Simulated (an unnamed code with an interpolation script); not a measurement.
# Density of states of Ba₂NaReO₆: LDA and G₀W₀

Ba₂NaReO₆ in the cubic space group Fm3̄m, with a = 8.278 Å. LDA levels and G₀W₀ quasiparticle levels, both computed with an electronic-structure code and interpolated to a dense mesh through Wannier functions; each level is drawn as a Gaussian (σ = 0.21 eV), and only the bands next to the gap are shown, the empty ones as far up as the interpolation can be trusted.

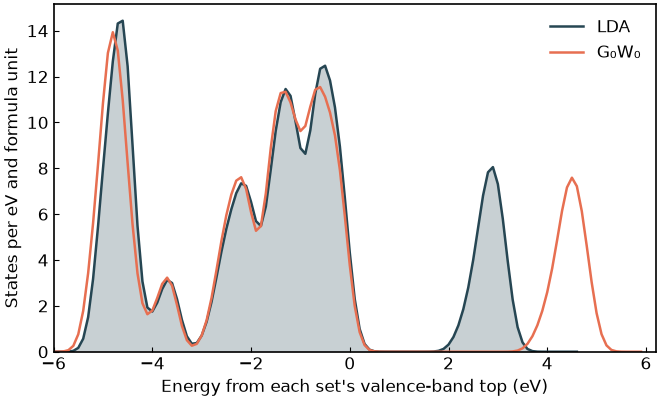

The quasiparticle correction widens the gap from 2.10 to 3.67 eV. The run has no spin–orbit coupling, which matters for Re. Basis and mesh are finite, so the G₀W₀ gap isn't fully converged. It also depends on the LDA levels that it starts from.

Measured cost of this study's runs, whether or not they are used above (LDA, Ba2NaReO6, 10 atoms, k-mesh 4×4×4, cutoff 420 eV), all on 8 threads of AMD EPYC 7B13 (Zen 3), shared host:

| run | empty bands | screening cutoff | frequencies | wall time |
| --- | --- | --- | --- | --- |
| SCF and Wannier overlaps | – | – | – | 25 s |
| G0W0 | 591 | 150 eV | contour deformation | 6 min |
